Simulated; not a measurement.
# Second-order quadrupolar lines: ⁸⁷Rb in Rb₂KScF₆

Rb₂KScF₆, monoclinic, space group P2₁/c (No. 14). The field gradients at the nuclei come from a PBEsol calculation by the program. ⁸⁷Rb has spin 3/2. Drawn is its central transition under fast spinning, to second order in the quadrupolar coupling, with 2.3 ppm of broadening; dotted lines mark the isotropic shift.

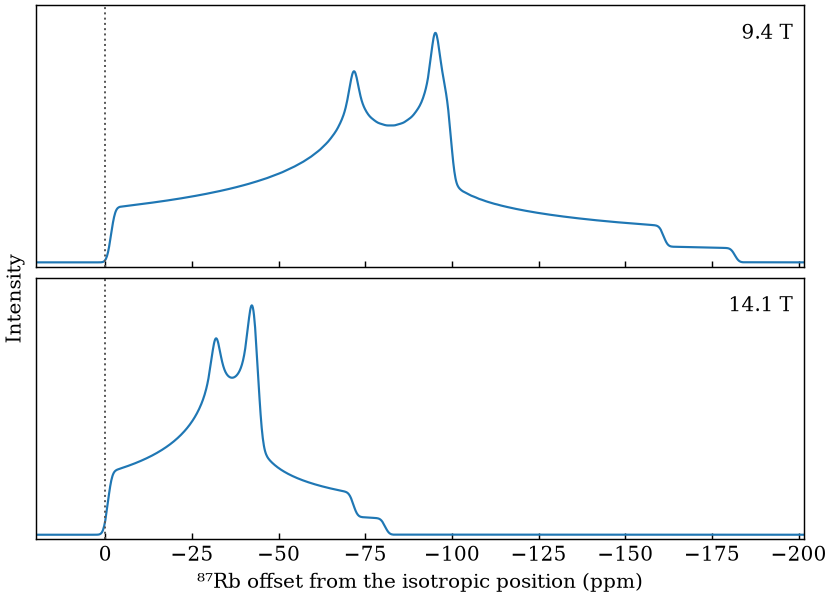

| site | neighbours | atoms in the computed cell | C_Q (MHz) | η |
| --- | --- | --- | --- | --- |
| Rb | ten F at 2.80 to 3.62 Å | 4 | 6.79 | 0.74 |

The steps and horns of the line aren't separate sites; they belong to crystallites turned differently against the field. The second-order effect pulls the line to the right of its isotropic position, the centre of gravity of Rb by 78.7 ppm at 9.4 T and by 35.0 ppm at 14.1 T. In ppm it falls with the square of the field, so the line also narrows by the same factor, 2.2.

Measured cost: 3.3 s on 8 threads of Arm Neoverse V1, shared host (SCF and fields at the nuclei, PBEsol, KRb2ScF6, 20 atoms, k-mesh 4×3×2, cutoff 420 eV).
